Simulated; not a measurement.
# Bands of MoTe₂ along high-symmetry lines

Two layers of MoTe₂, with a = 3.518 Å in the plane. The plot shows bands computed with PBE and spin–orbit coupling (a plane-wave cutoff of 420 eV and 12 × 12 × 1 k-points). Dots are the computed points. Zero is the top of the valence band.

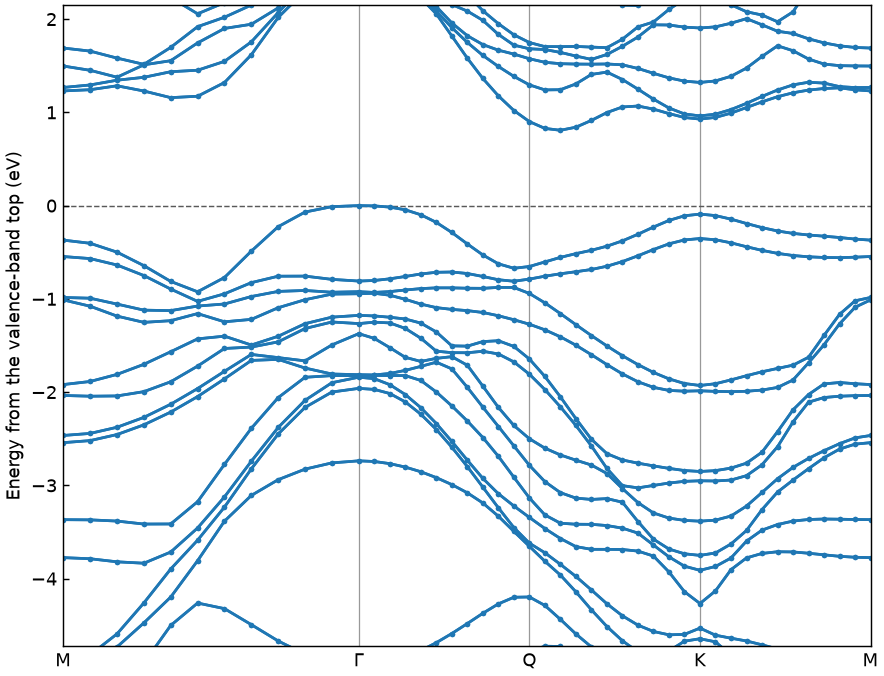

**Where on the path is the highest filled state?** At Γ.

**Where does the lowest empty state lie?** Between Q and K (about 18 % of the way from Q).

**Is the gap on this path direct, and how large is it?** Indirect, 0.81 eV; the smallest vertical gap is 1.02 eV.

Gaps from PBE tend to fall short of measured ones, often by a third or more.

Cost of the run (SCF and bands, PBE+D3(BJ), spin-orbit, Te2Mo, 6 atoms, k-mesh 12×12×1, cutoff 420 eV): 2.5 min of wall time on 4 threads of Arm Neoverse V2, shared host.
